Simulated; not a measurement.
# Bands of VBrO along high-symmetry lines

A single layer of VBrO with a rectangular cell, 5.5 Å from its lowest to its highest nuclei, with a = 3.380 Å and b = 3.775 Å in the plane. The bands below were taken from a PBEsol+U calculation with spin–orbit coupling by the program (a plane-wave cutoff of 420 eV and 8 × 8 × 1 k-points). Zero is the top of the valence band.

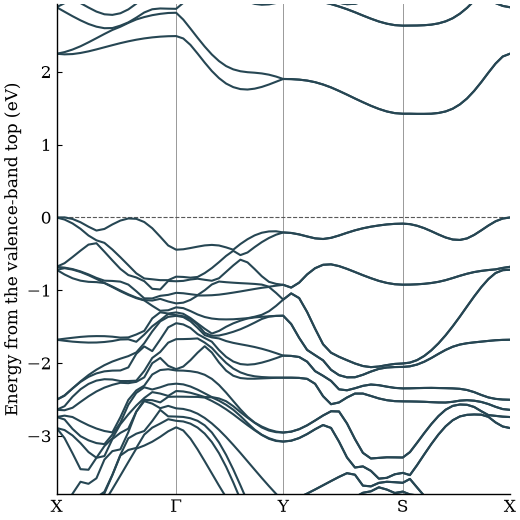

On the lines shown, the highest filled state is between X and Γ (about 7 % of the way from X), the lowest empty one between S and X (about 13 % of the way from S). That makes an indirect gap of 1.42 eV. Vertical transitions start at 1.51 eV, at S. Another maximum, between Γ and X (about 40 % of the way from Γ), lies only 15 meV lower.

```
point  highest filled (eV)  lowest empty (eV)  difference (eV)
    X                 0.00               2.25             2.25
    Γ                −0.44               2.49             2.93
    Y                −0.21               1.90             2.11
    S                −0.09               1.42             1.51
```

Measured cost: 6 min on 4 threads of AMD EPYC 7R13 (Zen 3), shared host (SCF and bands, PBEsol+U, spin-orbit, VBrO, 6 atoms, k-mesh 8×8×1, cutoff 420 eV).
